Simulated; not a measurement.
# Vibrational spectrum of crystalline NaI

NaI (space group Fm3̄m, No. 225), with a = 6.261 Å. The plot shows phonons computed with LDA from displaced atoms in supercells that cover a 6 × 6 × 6 mesh of wavevectors, at the computed lattice constants. The density of states is smoothed a little.

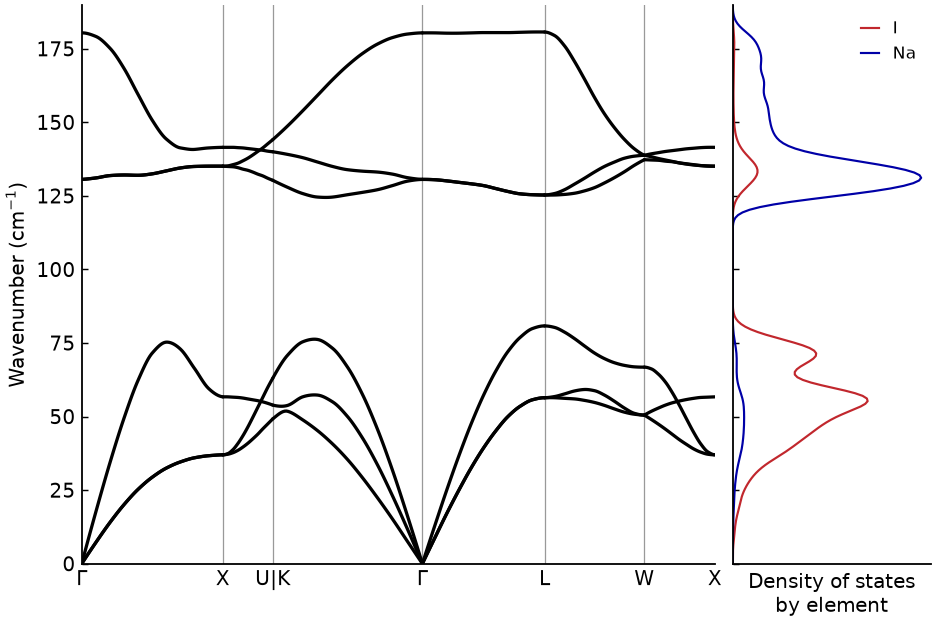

The primitive cell holds two atoms, which makes six branches: three acoustic ones and three optical ones. Between 80.8 and 125 cm⁻¹ there are no modes; this gap parts the acoustic from the optical branches. Under the gap I carries about 90 % of the kinetic energy, over it Na carries about 90 %. Along Γ–X, for example, the two lowest branches coincide: they are the transverse acoustic pair, which reaches 37.0 cm⁻¹ at X. The zero-point energy comes to 18.1 meV per atom. Close to Γ the long-range electric field of the longitudinal optical vibrations matters: towards X the highest mode starts at 180 cm⁻¹, while without that field no zone-centre mode would lie above 131 cm⁻¹.

| point | frequencies (cm⁻¹) |
| --- | --- |
| Γ | 0.0 (3×), 131 (2×), 180 |
| X | 37.0 (2×), 56.7, 135 (2×), 142 |
| U, K | 49.2, 53.9, 63.0, 130, 140, 144 |
| L | 56.4 (2×), 80.8, 125 (2×), 181 |
| W | 50.5 (2×), 66.8, 137, 139 (2×) |

Measured cost: 10 min on 16 threads of Intel Xeon 6975P-C (Granite Rapids), shared host (finite-displacement phonons and thermal conductivity, LDA, NaI, 2 atoms in the unit cell, k-mesh 6×6×6, cutoff 420 eV, q-mesh 6×6×6, third-order supercell 3×3×3, dense mesh 17×17×17).
